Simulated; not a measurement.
# CuB (triplet): B2PLYP, RPA-PBE over vertical spin and charge gaps, def2-TZVPP

How well do these functionals follow the top wave-function level for CuB (triplet) over vertical spin and charge gaps?

Program: an electronic-structure code, Gaussian basis. Level of theory: def2-TZVPP, all electrons in the functionals, frozen cores in the correlation of double hybrids and RPA. These are calculated values, not measurements.

The runs, in order: B2PLYP, RPA-PBE, at charge 0, triplet; charge 0, singlet; charge 0, quintet; charge 1, doublet; charge 1, quartet.

10 further runs of the same task are left out: 6 for a known fault of the program, 4 set aside as unsound or not needed.

**1. What is computed**

The geometry is a PBE0/def2-TZVP stationary point (not a proven minimum).

2 atoms, charge 0, spin multiplicity 3.

Atoms are counted from 1 here; the program's logs count them from 0.

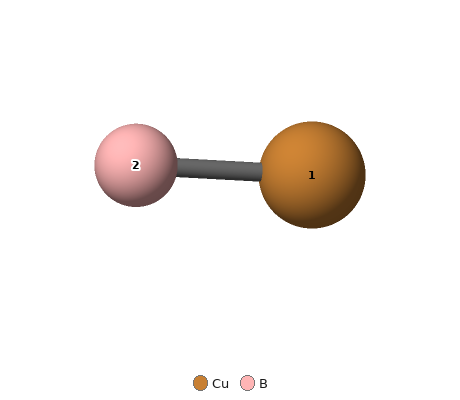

The geometry (copper orange, boron pink); atoms are numbered from 1 in the order of the file.

No dispersion term is added.

The geometry shown and the zero of energy belong to the point charge 0, triplet. The yardstick, UCCSD(T), and other wave-function levels (R restricted, U unrestricted, valence and pair active spaces) come from earlier runs.

**2. B2PLYP, charge 0, triplet**

Input file in.yaml:

```yaml
crystal:
  periodic: [false, false, false]
  atoms:
    - {symbol: Cu, position_ang: [0.000000, 0.000000, 0.000000]}
    - {symbol: B, position_ang: [0.000000, 0.000000, 1.892800]}
basis:
  gaussian: {orbitals: def2-TZVPP}
magnetization: {spin_polarized: true, initial_magnetization: 2}
hamiltonian: {xc: {name: B2PLYP}}
correlation: {electrons: outside_noble_gas}
```

Command:

```
dft run in.yaml --threads 2 --pin off --events-out ev --progress --plain --max-ram 15360MiB --backend cuda --devices 0, --max-vram 18GiB
```

Standard output:

```text
Functional definition: B2PLYP
  name "B2PLYP"
  cite "Grimme, J. Chem. Phys. 124, 034108 (2006) doi:10.1063/1.2148954"
  cite "Becke, Phys. Rev. A 38, 3098 (1988) doi:10.1103/PhysRevA.38.3098"
  cite "Lee, Yang & Parr, Phys. Rev. B 37, 785 (1988) doi:10.1103/PhysRevB.37.785"
  parameter a = 0.53
  parameter c = 0.27
  exchange = (1 - a)*b88_x + a*exact_x
  correlation = (1 - c)*lyp_c + c*(mp2_os + mp2_ss)
651 factors; integrals over basis functions are off by at most 1.5e-3 eV
mean field evaluation 1: about -45295.6959 eV, gradient 4.1e1 eV
mean field evaluation 2: about -45295.7310 eV, gradient 4.1e1 eV
mean field evaluation 4: about -45298.9348 eV, gradient 4.9e0 eV
mean field evaluation 8: about -45299.0825 eV, gradient 8.1e-1 eV
mean field evaluation 16: about -45299.1054 eV, gradient 2.4e-3 eV
mean field evaluation 32: about -45299.1017 eV, gradient 5.1e-1 eV
mean field evaluation 64: about -45296.2085 eV, gradient 9.5e-1 eV
mean field -45299.10537566 eV, -1664.7114177192 hartree, gradient 5.0e-6 eV, S^2 2.020875; 5 other end points of the search recorded, 0 dependent functions left out
10 core orbitals not correlated: weight in the atoms' cores, before any rotation towards them, 1.000 or more for the frozen orbitals, at most 0.000 for the correlated occupied ones
reference -45299.10549106 eV, -1664.7114219599 hartree; 8, 6 occupied and 77, 79 virtual orbitals, 651 factors
second order -19.14565667 eV of doubles, -0.00000000 eV of singles
Total energy: -45304.27481836 eV, -1664.9013912344 hartree
```

Wall time 1.9 s (1 × H100 (card shared with other runs) with 2 threads of AMD EPYC 7R13, shared host); peak host memory 0.78 GiB.

From the report: ⟨S²⟩ of the determinant 2.021 (pure triplet: 2.00).

**3. B2PLYP, charge 0, singlet**

Changes to in.yaml since step 2:

```diff
@@ -7,3 +7,3 @@
   gaussian: {orbitals: def2-TZVPP}
-magnetization: {spin_polarized: true, initial_magnetization: 2}
+magnetization: {spin_polarized: true, initial_magnetization: 0}
 hamiltonian: {xc: {name: B2PLYP}}
```

Command:

```
dft run in.yaml --threads 1 --pin off --events-out ev --progress --plain --max-ram 2560MiB --backend cpu
```

Standard output, shortened:

```text
Functional definition: B2PLYP
  name "B2PLYP"
  cite "Grimme, J. Chem. Phys. 124, 034108 (2006) doi:10.1063/1.2148954"
  cite "Becke, Phys. Rev. A 38, 3098 (1988) doi:10.1103/PhysRevA.38.3098"
  cite "Lee, Yang & Parr, Phys. Rev. B 37, 785 (1988) doi:10.1103/PhysRevB.37.785"
[...]
651 factors; integrals over basis functions are off by at most 1.5e-3 eV
[...]
mean field -45299.37631574 eV, -1664.7213745833 hartree, gradient 1.3e-6 eV, S^2 0.547046; 12 other end points of the search recorded, 0 dependent functions left out
10 core orbitals not correlated: weight in the atoms' cores, before any rotation towards them, 1.000 or more for the frozen orbitals, at most 0.000 for the correlated occupied ones
reference -45299.37642985 eV, -1664.7213787768 hartree; 7, 7 occupied and 78, 78 virtual orbitals, 651 factors
second order -20.15605495 eV of doubles, -0.00000000 eV of singles
Total energy: -45304.81856469 eV, -1664.9213735432 hartree
```

Wall time 19 s (1 thread of AMD EPYC 7R13, shared host); peak memory 0.27 GiB.

From the report: ⟨S²⟩ of the determinant 0.547 (pure singlet: 0.00). The determinant is far from a pure spin state, so its energy mixes those of several spin states (harmless only where they are near-degenerate, as at dissociation).

From charge 0, triplet: -0.544 eV.

**4. B2PLYP, charge 0, quintet**

Changes to in.yaml since step 3:

```diff
@@ -7,3 +7,3 @@
   gaussian: {orbitals: def2-TZVPP}
-magnetization: {spin_polarized: true, initial_magnetization: 0}
+magnetization: {spin_polarized: true, initial_magnetization: 4}
 hamiltonian: {xc: {name: B2PLYP}}
```

Command:

```
dft run in.yaml --threads 2 --pin off --events-out ev --progress --plain --max-ram 15360MiB --backend cuda --devices 0, --max-vram 18GiB
```

Standard output, shortened:

```text
Functional definition: B2PLYP
  name "B2PLYP"
  cite "Grimme, J. Chem. Phys. 124, 034108 (2006) doi:10.1063/1.2148954"
  cite "Becke, Phys. Rev. A 38, 3098 (1988) doi:10.1103/PhysRevA.38.3098"
  cite "Lee, Yang & Parr, Phys. Rev. B 37, 785 (1988) doi:10.1103/PhysRevB.37.785"
[...]
651 factors; integrals over basis functions are off by at most 1.5e-3 eV
[...]
mean field -45296.39137463 eV, -1664.6116800209 hartree, gradient 7.9e-6 eV, S^2 6.047020; 6 other end points of the search recorded, 0 dependent functions left out
10 core orbitals not correlated: weight in the atoms' cores, before any rotation towards them, 1.000 or more for the frozen orbitals, at most 0.000 for the correlated occupied ones
reference -45296.39148783 eV, -1664.6116841807 hartree; 9, 5 occupied and 76, 80 virtual orbitals, 651 factors
second order -15.83209517 eV of doubles, -0.00000000 eV of singles
Total energy: -45300.66615352 eV, -1664.7687752476 hartree
```

Run time: 2.5 s. Hardware: 1 × H100 (card shared with other runs) with 2 threads of AMD EPYC 7R13, shared host; peak host memory 0.77 GiB.

From the report: ⟨S²⟩ of the determinant 6.047 (pure quintet: 6.00).

From charge 0, triplet: +3.609 eV.

**5. B2PLYP, charge 1, doublet**

Changes to in.yaml since step 4:

```diff
@@ -7,3 +7,4 @@
   gaussian: {orbitals: def2-TZVPP}
-magnetization: {spin_polarized: true, initial_magnetization: 4}
+total_charge: 1
+magnetization: {spin_polarized: true, initial_magnetization: 1}
 hamiltonian: {xc: {name: B2PLYP}}
```

Same command.

Standard output, shortened:

```text
Functional definition: B2PLYP
  name "B2PLYP"
  cite "Grimme, J. Chem. Phys. 124, 034108 (2006) doi:10.1063/1.2148954"
  cite "Becke, Phys. Rev. A 38, 3098 (1988) doi:10.1103/PhysRevA.38.3098"
  cite "Lee, Yang & Parr, Phys. Rev. B 37, 785 (1988) doi:10.1103/PhysRevB.37.785"
[...]
651 factors; integrals over basis functions are off by at most 1.5e-3 eV
[...]
mean field -45292.51068116 eV, -1664.4690671663 hartree, gradient 8.1e-6 eV, S^2 0.760739; 2 other end points of the search recorded, 0 dependent functions left out
10 core orbitals not correlated: weight in the atoms' cores, before any rotation towards them, 1.000 or more for the frozen orbitals, at most 0.000 for the correlated occupied ones
reference -45292.51080884 eV, -1664.4690718583 hartree; 7, 6 occupied and 78, 79 virtual orbitals, 651 factors
second order -18.24719893 eV of doubles, -0.00000000 eV of singles
Total energy: -45297.43755255 eV, -1664.6501263502 hartree
```

It took 2.7 s on 1 × H100 (card shared with other runs) with 2 threads of AMD EPYC 7R13, shared host; peak host memory 0.77 GiB.

From the report: ⟨S²⟩ of the determinant 0.761 (pure doublet: 0.75).

From charge 0, triplet: +6.837 eV.

**6. B2PLYP, charge 1, quartet**

Changes to in.yaml since step 5:

```diff
@@ -8,3 +8,3 @@
 total_charge: 1
-magnetization: {spin_polarized: true, initial_magnetization: 1}
+magnetization: {spin_polarized: true, initial_magnetization: 3}
 hamiltonian: {xc: {name: B2PLYP}}
```

Launched as before.

Standard output, shortened:

```text
Functional definition: B2PLYP
  name "B2PLYP"
  cite "Grimme, J. Chem. Phys. 124, 034108 (2006) doi:10.1063/1.2148954"
  cite "Becke, Phys. Rev. A 38, 3098 (1988) doi:10.1103/PhysRevA.38.3098"
  cite "Lee, Yang & Parr, Phys. Rev. B 37, 785 (1988) doi:10.1103/PhysRevB.37.785"
[...]
651 factors; integrals over basis functions are off by at most 1.5e-3 eV
[...]
mean field -45289.55567429 eV, -1664.3604726669 hartree, gradient 2.1e-6 eV, S^2 3.770720; 8 other end points of the search recorded, 0 dependent functions left out
10 core orbitals not correlated: weight in the atoms' cores, before any rotation towards them, 1.000 or more for the frozen orbitals, at most 0.000 for the correlated occupied ones
reference -45289.55580353 eV, -1664.3604774162 hartree; 8, 5 occupied and 77, 80 virtual orbitals, 651 factors
second order -14.71604808 eV of doubles, -0.00000000 eV of singles
Total energy: -45293.52913651 eV, -1664.5064947101 hartree
```

Run time: 3.9 s. Hardware: 1 × H100 (card shared with other runs) with 2 threads of AMD EPYC 7R13, shared host; peak host memory 0.78 GiB.

From the report: ⟨S²⟩ of the determinant 3.771 (pure quartet: 3.75).

From charge 0, triplet: +10.746 eV.

**7. RPA-PBE, charge 0, triplet**

Input file in.yaml:

```yaml
crystal:
  periodic: [false, false, false]
  atoms:
    - {symbol: Cu, position_ang: [0.000000, 0.000000, 0.000000]}
    - {symbol: B, position_ang: [0.000000, 0.000000, 1.892800]}
basis:
  gaussian: {orbitals: def2-TZVPP}
magnetization: {spin_polarized: true, initial_magnetization: 2}
hamiltonian: {xc: {name: PBE}}
correlation: {method: rpa, electrons: outside_noble_gas}
```

Launched as before.

Standard output, shortened:

```text
Functional definition: PBE
  name "PBE"
  cite "Perdew, Burke & Ernzerhof, Phys. Rev. Lett. 77, 3865 (1996) doi:10.1103/PhysRevLett.77.3865"
  parent pbe
[...]
651 factors; integrals over basis functions are off by at most 1.5e-3 eV
[...]
mean field -45305.04704877 eV, -1664.9297701784 hartree, gradient 5.2e-6 eV, S^2 2.011650; 8 other end points of the search recorded, 0 dependent functions left out
10 core orbitals not correlated: weight in the atoms' cores, before any rotation towards them, 1.000 or more for the frozen orbitals, at most 0.000 for the correlated occupied ones
reference -45263.70236404 eV, -1663.4103810392 hartree; 8, 6 occupied and 77, 79 virtual orbitals, 651 factors
Total energy: -45284.65602087 eV, -1664.1804137245 hartree
```

Run time: 3.1 s. Hardware: 1 × H100 (card shared with other runs) with 2 threads of AMD EPYC 7R13, shared host; peak host memory 0.85 GiB.

From the report: ⟨S²⟩ of the determinant 2.012 (pure triplet: 2.00).

**8. RPA-PBE, charge 0, singlet**

Changes to in.yaml since step 7:

```diff
@@ -7,3 +7,3 @@
   gaussian: {orbitals: def2-TZVPP}
-magnetization: {spin_polarized: true, initial_magnetization: 2}
+magnetization: {spin_polarized: true, initial_magnetization: 0}
 hamiltonian: {xc: {name: PBE}}
```

Command:

```
dft run in.yaml --threads 1 --pin off --events-out ev --progress --plain --max-ram 2560MiB --backend cpu
```

Standard output, shortened:

```text
Functional definition: PBE
  name "PBE"
  cite "Perdew, Burke & Ernzerhof, Phys. Rev. Lett. 77, 3865 (1996) doi:10.1103/PhysRevLett.77.3865"
  parent pbe
[...]
651 factors; integrals over basis functions are off by at most 1.5e-3 eV
[...]
mean field -45305.75451218 eV, -1664.9557689792 hartree, gradient 3.0e-6 eV, S^2 0.057536; 16 other end points of the search recorded, 0 dependent functions left out
10 core orbitals not correlated: weight in the atoms' cores, before any rotation towards them, 1.000 or more for the frozen orbitals, at most 0.000 for the correlated occupied ones
reference -45262.93848229 eV, -1663.3823089024 hartree; 7, 7 occupied and 78, 78 virtual orbitals, 651 factors
Total energy: -45285.42521760 eV, -1664.2086811830 hartree
```

It took 19 s on 1 thread of AMD EPYC 7R13, shared host.

From the report: ⟨S²⟩ of the determinant 0.058 (pure singlet: 0.00).

From charge 0, triplet: -0.769 eV.

**9. RPA-PBE, charge 0, quintet**

Changes to in.yaml since step 8:

```diff
@@ -7,3 +7,3 @@
   gaussian: {orbitals: def2-TZVPP}
-magnetization: {spin_polarized: true, initial_magnetization: 0}
+magnetization: {spin_polarized: true, initial_magnetization: 4}
 hamiltonian: {xc: {name: PBE}}
```

Command:

```
dft run in.yaml --threads 2 --pin off --events-out ev --progress --plain --max-ram 15360MiB --backend cuda --devices 0, --max-vram 18GiB
```

Standard output, shortened:

```text
Functional definition: PBE
  name "PBE"
  cite "Perdew, Burke & Ernzerhof, Phys. Rev. Lett. 77, 3865 (1996) doi:10.1103/PhysRevLett.77.3865"
  parent pbe
[...]
651 factors; integrals over basis functions are off by at most 1.5e-3 eV
[...]
mean field -45301.96714800 eV, -1664.8165859127 hartree, gradient 6.0e-6 eV, S^2 6.003245; 15 other end points of the search recorded, 0 dependent functions left out
10 core orbitals not correlated: weight in the atoms' cores, before any rotation towards them, 1.000 or more for the frozen orbitals, at most 0.000 for the correlated occupied ones
reference -45261.86430496 eV, -1663.3428336138 hartree; 9, 5 occupied and 76, 80 virtual orbitals, 651 factors
Total energy: -45281.75049524 eV, -1664.0736376272 hartree
```

Run time: 4 s. Hardware: 1 × H100 (card shared with other runs) with 2 threads of AMD EPYC 7R13, shared host; peak host memory 0.88 GiB.

From the report: ⟨S²⟩ of the determinant 6.003 (pure quintet: 6.00).

From charge 0, triplet: +2.906 eV.

**10. RPA-PBE, charge 1, doublet**

Changes to in.yaml since step 9:

```diff
@@ -7,3 +7,4 @@
   gaussian: {orbitals: def2-TZVPP}
-magnetization: {spin_polarized: true, initial_magnetization: 4}
+total_charge: 1
+magnetization: {spin_polarized: true, initial_magnetization: 1}
 hamiltonian: {xc: {name: PBE}}
```

The command is unchanged.

Standard output, shortened:

```text
Functional definition: PBE
  name "PBE"
  cite "Perdew, Burke & Ernzerhof, Phys. Rev. Lett. 77, 3865 (1996) doi:10.1103/PhysRevLett.77.3865"
  parent pbe
[...]
651 factors; integrals over basis functions are off by at most 1.5e-3 eV
[...]
mean field -45297.94052272 eV, -1664.6686101633 hartree, gradient 1.3e-6 eV, S^2 0.757288; 3 other end points of the search recorded, 0 dependent functions left out
10 core orbitals not correlated: weight in the atoms' cores, before any rotation towards them, 1.000 or more for the frozen orbitals, at most 0.000 for the correlated occupied ones
reference -45257.53281998 eV, -1663.1836544768 hartree; 7, 6 occupied and 78, 79 virtual orbitals, 651 factors
Total energy: -45277.57447422 eV, -1663.9201716854 hartree
```

Run time: 5.5 s. Hardware: 1 × H100 (card shared with other runs) with 2 threads of AMD EPYC 7R13, shared host; peak host memory 0.86 GiB.

From the report: ⟨S²⟩ of the determinant 0.757 (pure doublet: 0.75).

From charge 0, triplet: +7.082 eV.

**11. RPA-PBE, charge 1, quartet**

Changes to in.yaml since step 10:

```diff
@@ -8,3 +8,3 @@
 total_charge: 1
-magnetization: {spin_polarized: true, initial_magnetization: 1}
+magnetization: {spin_polarized: true, initial_magnetization: 3}
 hamiltonian: {xc: {name: PBE}}
```

Launched as before.

Standard output, shortened:

```text
Functional definition: PBE
  name "PBE"
  cite "Perdew, Burke & Ernzerhof, Phys. Rev. Lett. 77, 3865 (1996) doi:10.1103/PhysRevLett.77.3865"
  parent pbe
[...]
651 factors; integrals over basis functions are off by at most 1.5e-3 eV
[...]
mean field -45294.45054746 eV, -1664.5403559380 hartree, gradient 1.3e-6 eV, S^2 3.752394; 6 other end points of the search recorded, 0 dependent functions left out
10 core orbitals not correlated: weight in the atoms' cores, before any rotation towards them, 1.000 or more for the frozen orbitals, at most 0.000 for the correlated occupied ones
reference -45255.38820877 eV, -1663.1048414685 hartree; 8, 5 occupied and 77, 80 virtual orbitals, 651 factors
Total energy: -45274.27417011 eV, -1663.7988877462 hartree
```

Wall time 7.5 s (1 × H100 (card shared with other runs) with 2 threads of AMD EPYC 7R13, shared host); peak host memory 0.87 GiB.

From the report: ⟨S²⟩ of the determinant 3.752 (pure quartet: 3.75).

From charge 0, triplet: +10.382 eV.

**12. Against the wave-function levels**

No level is safe as a reference over these points; UCCSD(T) serves as a yardstick only. It comes from earlier runs at the same points. Energies in eV, counted from charge 0, triplet; blanks weren't run or aren't comparable.

```tsv
level	triplet to singlet	triplet to quintet	ionisation to the doublet cation	ionisation to the quartet cation
UCCSD(T)	-0.650	3.087	6.757	10.361
B2PLYP	-0.544	3.609	6.837	10.746
RPA-PBE	-0.769	2.906	7.082	10.382
```

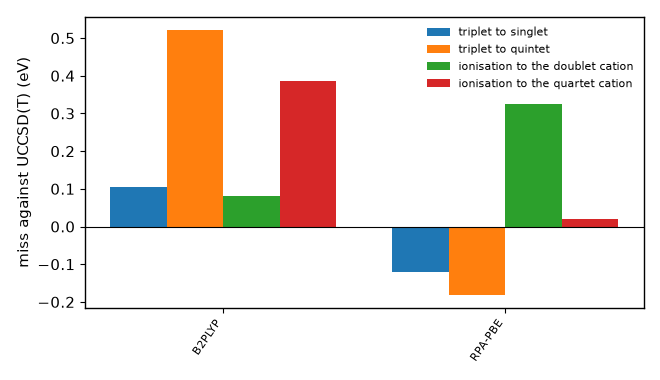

Misses of the gaps against UCCSD(T).

Largest miss and mean time a point (UCCSD(T) took 13 s a point; shared hosts):

```tsv
level	largest miss (eV)	where	time a point
B2PLYP	+0.522	triplet to quintet	6 s
RPA-PBE	+0.324	ionisation to the doublet cation	7.8 s
```

**13. What came out**

```
                                  quantity                                         value
              triplet to singlet, UCCSD(T)                                     -0.650 eV
              triplet to quintet, UCCSD(T)                                      3.087 eV
ionisation to the doublet cation, UCCSD(T)                                      6.757 eV
ionisation to the quartet cation, UCCSD(T)                                     10.361 eV
                      largest miss, B2PLYP                +0.522 eV (triplet to quintet)
                     largest miss, RPA-PBE  +0.324 eV (ionisation to the doublet cation)
```

What this shows: Of the functionals, RPA-PBE keep the smallest largest miss at the points compared (at most 0.324 eV) and B2PLYP strays most (0.522 eV, at triplet to quintet). B2PLYP clearly breaks the spin symmetry at some points (⟨S²⟩ up to 0.55 above the pure value), so energy there is bought with a mixed spin. Functionals and the yardstick converge differently with the basis, so part of each miss in def2-TZVPP is the basis. The yardstick itself may be off where one determinant is a poor start.
